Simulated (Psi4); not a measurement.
**HBS (hydrogen boron sulfide): a chain of runs**

Wanted: a geometry optimisation (BLYP-D4/6-31G*), then the harmonic vibrations, then the energy (MP2/cc-pVTZ), then the vertical excitations (TD-BLYP/6-31G*) of HBS (hydrogen boron sulfide). 

The results are computed with Psi4 1.11.

**Experimental background.**

From NIST CCCBDB, for the gas: dipole moment 1.3 D.

The results are compared with them further down.

## Step 1: The molecule

HBS has 3 atoms, charge 0, and is taken as a singlet. As SMILES, `B=S`. The shape is that of a PBE0-D4/def2-TZVP optimisation. The run starts from this shape.

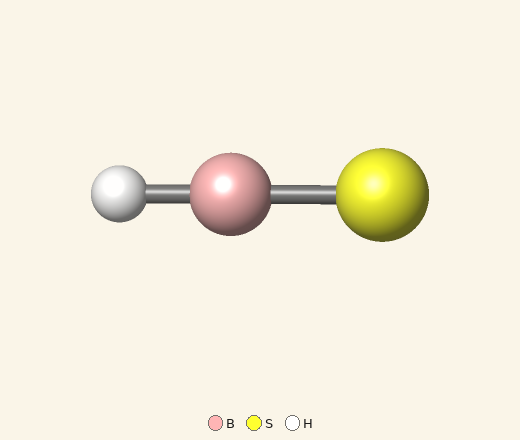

Viewed from a chosen angle; boron pink, sulfur yellow, hydrogen white.

## Step 2: A structure relaxation at BLYP-D4/6-31G(d) (density fitting, Cartesian functions) (run 1)

File input.in:

```
memory 1.6 GB

molecule {
  0 1
  B     -0.038660    -0.014560     0.134750
  S      0.399170     0.147640    -1.393290
  H     -0.360510    -0.133080     1.258530
  symmetry c1
}

set globals {
  basis 6-31G*
  geom_maxiter 60
}

e_tot = opt('blyp-d4')
print_variables()
```

Run with:

```console
$ psi4 input.in input.out -n 1
```

input.out:

```text
[...]
  Running in c1 symmetry.
[...]
  Nuclear repulsion =   31.801084826958359
[...]
  Multiplicity = 1
[...]
  Nalpha       = 11
  Nbeta        = 11
[...]
    Number of basis functions: 36
[...]
   @DF-RKS iter   1:  -423.53412147008237   -2.08280e-01   9.73032e-03 DIIS/ADIIS
[...]
   @DF-RKS iter   6:  -423.62275163473487   -4.09273e-12   6.85806e-09 DIIS
[...]
    Orbital Energies [Eh]
    ---------------------
    Doubly Occupied:
       1A    -88.132742     2A     -7.677068     3A     -6.598734
       4A     -5.704379     5A     -5.703257     6A     -5.703257
       7A     -0.653512     8A     -0.426966     9A     -0.332057
      10A     -0.257178    11A     -0.257178
[...]
  @DF-RKS Final Energy:  -423.62275163473487
   => Energetics <=
    Nuclear Repulsion Energy =             31.3791622576337801
    One-Electron Energy =                -645.6744449136228923
    Two-Electron Energy =                 220.7111939881065155
    DFT Exchange-Correlation Energy =     -30.0355604796834292
    Empirical Dispersion Energy =          -0.0031024871687877
    VV10 Nonlocal Energy =                  0.0000000000000000
    Total Energy =                       -423.6227516347348683
[...]
 Multipole Moments:
 ------------------------------------------------------------------------------------
     Multipole            Electronic (a.u.)      Nuclear  (a.u.)        Total (a.u.)
 ------------------------------------------------------------------------------------
 L = 1.  Multiply by 2.5417464519 to convert [e a0] to [Debye]
 Dipole X            :          0.0521456           -0.1107025           -0.0585570
 Dipole Y            :         -0.5053204            1.0704820            0.5651616
 Dipole Z            :          0.0000000           -0.0000000            0.0000000
 Magnitude           :                                                    0.5681870
[...]
  -Total Gradient:
     Atom            X                  Y                   Z
    ------   -----------------  -----------------  -----------------
       1       -0.000000709580    -0.000091807914    -0.000000000000
       2       -0.000005141199     0.000091223617    -0.000000000000
       3        0.000007377900    -0.000014123921    -0.000000000000
[...]
    Final optimized geometry and variables:
    Molecular point group: c1
    Full point group: C1
    Geometry (in Angstrom), charge = 0, multiplicity = 1:
    B           -0.118625362465     1.144930045560     0.000000000000
    S            0.048416779735    -0.467369627245    -0.000000000000
    H           -0.240122919317     2.319738471317    -0.000000000000
  Variable Map:
  ----------------------------------------------------------------------------
  "BLYP-D4(BJ,EEQ)ATM DISPERSION CORRECTION ENERGY" =>      -0.003102487169
  "CURRENT ENERGY"                                  =>    -423.622751634735
  "CURRENT REFERENCE ENERGY"                        =>    -423.622751634735
  "DD SOLVATION ENERGY"                             =>       0.000000000000
  "DFT FUNCTIONAL TOTAL ENERGY"                     =>    -423.619649147566
[...]
```

Standard output:

```text
Optimizer: Optimization complete!
```

Run time: 6.9 s. Hardware: 1 thread of AMD EPYC 7B13 (Zen 3), shared host; peak memory 0.29 GiB.

Step by step:

```
step  energy from the first frame kept (eV)  largest force (eV/Å)
   0                                 0.0000                1.0641
   1                                -0.0125                0.0915
   2                                -0.0126                0.0047
```

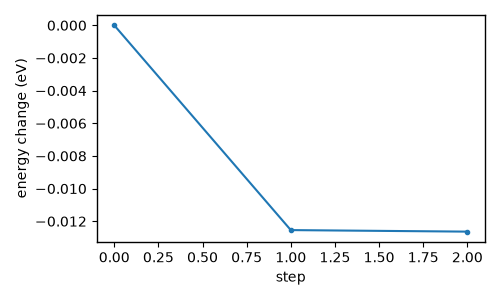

Energy along the run.

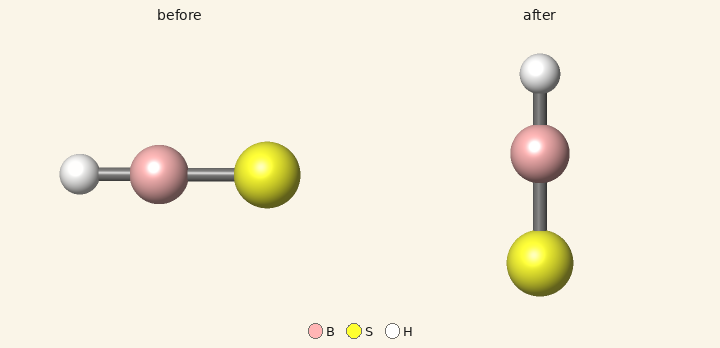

Before and after, at one scale.

After the run. Bond lengths: B1–S2 1.621 Å, B1–H3 1.181 Å. Angles: S2–B1–H3 180.0°.

## Step 3: Vibrational wavenumbers at BLYP-D4/6-31G(d) (density fitting, Cartesian functions) (run 2)

File bhs.dat:

```
memory 1600 mb

molecule {
  B      0.000000     0.000000    -0.146619
  S      0.000000     0.000000     1.474311
  H      0.000000     0.000000    -1.327693
}

set {
  basis 6-31G*
  reference rks
  t 298.15
  rotational_symmetry_number 1
}

e_tot = frequencies("blyp-d4")
print_variables()
```

Run with:

```console
$ psi4 -n 1 bhs.dat bhs.out
```

bhs.out, cut to the lines that bear on the results:

```text
[...]
  Running in c2v symmetry.
[...]
  Nuclear repulsion =   31.379159135520350
[...]
  Multiplicity = 1
[...]
  Nalpha       = 11
  Nbeta        = 11
[...]
    Number of basis functions: 36
[...]
   @DF-RKS iter   1:  -423.54042608674860   -2.35407e-01   1.51010e-02 DIIS/ADIIS
[...]
  Running in cs symmetry.
[...]
   @DF-RKS iter  10:  -423.62275147171732   -9.09495e-13   6.63019e-09 DIIS
[...]
  @DF-RKS Final Energy:  -423.62275147171732
   => Energetics <=
    Nuclear Repulsion Energy =             31.3791523160241397
    One-Electron Energy =                -645.6744249089626919
    Two-Electron Energy =                 220.7111831044808810
    DFT Exchange-Correlation Energy =     -30.0355594962768748
    Empirical Dispersion Energy =          -0.0031024869827764
    VV10 Nonlocal Energy =                  0.0000000000000000
    Total Energy =                       -423.6227514717173221
[...]
 Multipole Moments:
 ------------------------------------------------------------------------------------
     Multipole            Electronic (a.u.)      Nuclear  (a.u.)        Total (a.u.)
 ------------------------------------------------------------------------------------
[...]
  -Total Gradient:
     Atom            X                  Y                   Z
    ------   -----------------  -----------------  -----------------
       1        0.000000000000    -0.000118688818     0.000092350707
       2        0.000000000000     0.000050048123    -0.000091261319
       3        0.000000000000     0.000068677984     0.000013697815
[...]
  ==> Harmonic Vibrational Analysis <==
[...]
  Freq [cm^-1]                 696.3462            696.3462           1151.5069
[...]
  IR activ [km/mol]             1.4928              1.4928             39.8464
[...]
  Freq [cm^-1]                2809.8512
[...]
  IR activ [km/mol]            23.1572
[...]
  Total E_0, Enthalpy at 0 [K]                                                         -423.61055421 [Eh]
[...]
  Total H, Enthalpy at  298.15 [K]                                                     -423.60700095 [Eh]
[...]
  Total G, Gibbs energy at  298.15 [K]                                                 -423.63145762 [Eh]
[...]
```

Run time: 15 s. Hardware: 1 thread of AMD EPYC 7B13 (Zen 3), shared host; peak memory 0.28 GiB.

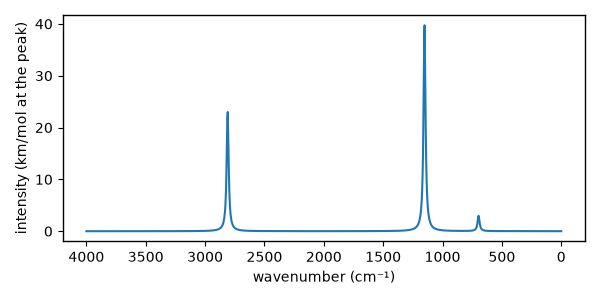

Harmonic infrared spectrum, unscaled, lines broadened by 10 cm⁻¹.

## Step 4: A single-point energy at MP2/cc-pVTZ (density fitting, density fitting for correlation) (run 3)

File calc.dat:

```
memory 1600 mb

molecule {
  0 1
  B      0.443121     1.226407    -0.781851
  S      0.202410    -0.358943    -1.018785
  H      0.618572     2.381578    -0.609419
  symmetry c1
}

set {
  basis cc-pVTZ
  freeze_core true
}

E, wfn = energy("mp2", return_wfn=True)
```

Run with:

```console
$ psi4 -i calc.dat -o calc.out -n 1
```

calc.out:

```text
[...]
  Running in c1 symmetry.
[...]
  Nuclear repulsion =   31.379158693218109
[...]
  Multiplicity = 1
[...]
  Nalpha       = 11
  Nbeta        = 11
[...]
    Number of basis functions: 78
[...]
   @DF-RHF iter   1:  -422.81454901736032   -6.75952e-01   2.52900e-03 DIIS/ADIIS
[...]
   @DF-RHF iter  10:  -422.83448307379035   -6.82121e-13   2.24561e-09 DIIS
[...]
    Orbital Energies [Eh]
    ---------------------
    Doubly Occupied:
       1A    -91.944376     2A     -8.949286     3A     -7.683441
       4A     -6.629893     5A     -6.628879     6A     -6.628879
       7A     -0.963727     8A     -0.660784     9A     -0.517628
      10A     -0.399115    11A     -0.399115
[...]
  @DF-RHF Final Energy:  -422.83448307379035
   => Energetics <=
    Nuclear Repulsion Energy =             31.3791586932181090
    One-Electron Energy =                -645.6170358362066963
    Two-Electron Energy =                 191.4033940691982991
    Total Energy =                       -422.8344830737903521
[...]
 Multipole Moments:
 ------------------------------------------------------------------------------------
     Multipole            Electronic (a.u.)      Nuclear  (a.u.)        Total (a.u.)
 ------------------------------------------------------------------------------------
 L = 1.  Multiply by 2.5417464519 to convert [e a0] to [Debye]
 Dipole X            :          0.0242082           -0.1107509           -0.0865427
 Dipole Y            :         -0.2355210            1.0704767            0.8349557
 Dipole Z            :          0.0000000           -0.0000000            0.0000000
 Magnitude           :                                                    0.8394288
[...]
```

Run time: 2.5 s. Hardware: 1 thread of AMD EPYC 7B13 (Zen 3), shared host; peak memory 0.29 GiB.

## Step 5: The excited states at TD-BLYP/6-31G(d) (density fitting, Cartesian functions, save jk yes) (run 4)

File job.inp:

```
memory 1.6 GB

molecule geom {
  0 1
  B      0.443121     1.226407    -0.781851
  S      0.202410    -0.358943    -1.018785
  H      0.618572     2.381578    -0.609419
  units angstrom
}

set basis 6-31G*
set reference rks
set save_jk true

from psi4.driver.procrouting.response.scf_response import tdscf_excitations
e_tot, wfn = energy("blyp", return_wfn=True)
states = tdscf_excitations(wfn, states=6, tda=False)
print_variables()
```

Run with:

```console
$ psi4 -i job.inp -o job.out -n 1
```

job.out, cut to the lines that bear on the results:

```text
[...]
  Running in cs symmetry.
[...]
  Nuclear repulsion =   31.379158693218109
[...]
  Multiplicity = 1
[...]
  Nalpha       = 11
  Nbeta        = 11
[...]
    Number of basis functions: 36
[...]
   @DF-RKS iter   1:  -423.53732360350659   -2.35407e-01   1.18882e-02 DIIS/ADIIS
[...]
   @DF-RKS iter   8:  -423.61964914754930   -1.36623e-09   1.67337e-07 DIIS
[...]
  @DF-RKS Final Energy:  -423.61964914754930
   => Energetics <=
    Nuclear Repulsion Energy =             31.3791586932181090
    One-Electron Energy =                -645.6744251549272349
    Two-Electron Energy =                 220.7111771276680088
    DFT Exchange-Correlation Energy =     -30.0355598135081685
    Empirical Dispersion Energy =           0.0000000000000000
    VV10 Nonlocal Energy =                  0.0000000000000000
    Total Energy =                       -423.6196491475492962
[...]
 Multipole Moments:
 ------------------------------------------------------------------------------------
     Multipole            Electronic (a.u.)      Nuclear  (a.u.)        Total (a.u.)
 ------------------------------------------------------------------------------------
 L = 1.  Multiply by 2.5417464519 to convert [e a0] to [Debye]
 Dipole X            :          0.0521685           -0.1107509           -0.0585824
 Dipole Y            :         -0.5053198            1.0704767            0.5651569
 Dipole Z            :          0.0000000            0.0000000            0.0000000
 Magnitude           :                                                    0.5681850
[...]
**********                               WARNING                                **********
**********       The names of excited state variables changed between 1.5       **********
[...]
**********                               WARNING                                **********
**********  Length-gauge rotatory strengths are **NOT** gauge-origin invariant  **********
[...]
                                    Excitation Energy         Total Energy        Oscillator Strength             Rotatory Strength
[...]
Excited State    1 (1 App):   0.19304 au   236.03 nm f = 0.0000
[...]
Excited State    3 (1 Ap):   0.19859 au   229.43 nm f = 0.0000
[...]
Excited State    4 (1 Ap):   0.28248 au   161.30 nm f = 0.0154
[...]
Excited State    5 (1 App):   0.28248 au   161.30 nm f = 0.0154
[...]
Excited State    6 (1 Ap):   0.29529 au   154.30 nm f = 0.3992
[...]
```

Wall time 6.3 s (1 thread of AMD EPYC 7B13 (Zen 3), shared host); peak memory 0.26 GiB.

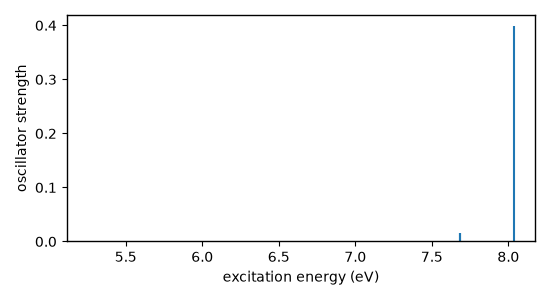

Vertical excitations as sticks.

The roots found:

```
excited state  energy (eV)  strength  label
            1        5.253    0.0000  App 1
            2        5.404    0.0000  App 1
            3        5.404    0.0000   Ap 1
            4        7.687    0.0154   Ap 1
            5        7.687    0.0154  App 1
            6        8.035    0.3992   Ap 1
```

## Step 6: Outcome

```
                                                                        quantity             value
                                  run 1, BLYP-D4/6-31G*: total energy at the end     -423.62275 Eh
                                            run 1, BLYP-D4/6-31G*: dipole moment            1.44 D
                                              run 1, BLYP-D4/6-31G*: HOMO energy          -7.00 eV
                                              run 1, BLYP-D4/6-31G*: LUMO energy          -1.75 eV
                                            run 1, BLYP-D4/6-31G*: HOMO–LUMO gap           5.25 eV
                                        run 1, BLYP-D4/6-31G*: dispersion energy      -8.15 kJ/mol
                               run 2, BLYP-D4/6-31G*: lowest harmonic wavenumber          696 cm⁻¹
                              run 2, BLYP-D4/6-31G*: highest harmonic wavenumber         2810 cm⁻¹
                                        run 2, BLYP-D4/6-31G*: zero-point energy       32.0 kJ/mol
run 2, BLYP-D4/6-31G*: ideal-gas entropy at 298.15 K (symmetry number 1 as used)  51.5 cal/(mol K)
                                                run 3, MP2/cc-pVTZ: total energy     -423.09710 Eh
                         run 3, MP2/cc-pVTZ: HOMO energy (Hartree–Fock orbitals)         -10.86 eV
                         run 3, MP2/cc-pVTZ: LUMO energy (Hartree–Fock orbitals)           2.13 eV
                       run 3, MP2/cc-pVTZ: HOMO–LUMO gap (Hartree–Fock orbitals)          12.99 eV
                 run 3, MP2/cc-pVTZ: correlation energy (6 core orbitals frozen)        -262.6 mEh
                        run 4, TD-BLYP/6-31G*: ground-state or mean-field energy     -423.61965 Eh
                   run 4, TD-BLYP/6-31G*: dipole moment (BLYP Kohn–Sham density)            1.44 D
                    run 4, TD-BLYP/6-31G*: HOMO energy (BLYP Kohn–Sham orbitals)          -7.00 eV
                    run 4, TD-BLYP/6-31G*: LUMO energy (BLYP Kohn–Sham orbitals)          -1.75 eV
                  run 4, TD-BLYP/6-31G*: HOMO–LUMO gap (BLYP Kohn–Sham orbitals)           5.25 eV
                                 run 4, TD-BLYP/6-31G*: lowest excitation energy           5.25 eV
```

What this shows: The optimisation (run 1, BLYP-D4/6-31G*) took 3 steps and changed the energy by -0.013 eV. All 4 modes (run 2, BLYP-D4/6-31G*) are real, so the shape is a minimum at this level. At BLYP-D4/6-31G*: The measured dipole moment is 1.30 D (NIST CCCBDB); the computed value is 0.14 D (11 %) too high. The brightest of the 6 transitions from the ground state lies at 8.04 eV (154 nm, f = 0.399); the lowest, at 5.25 eV, has f = 0.000. Roots above 7.0 eV lie over the negative of the HOMO energy, where those of Rydberg kind are poorly described; valence roots are less touched.
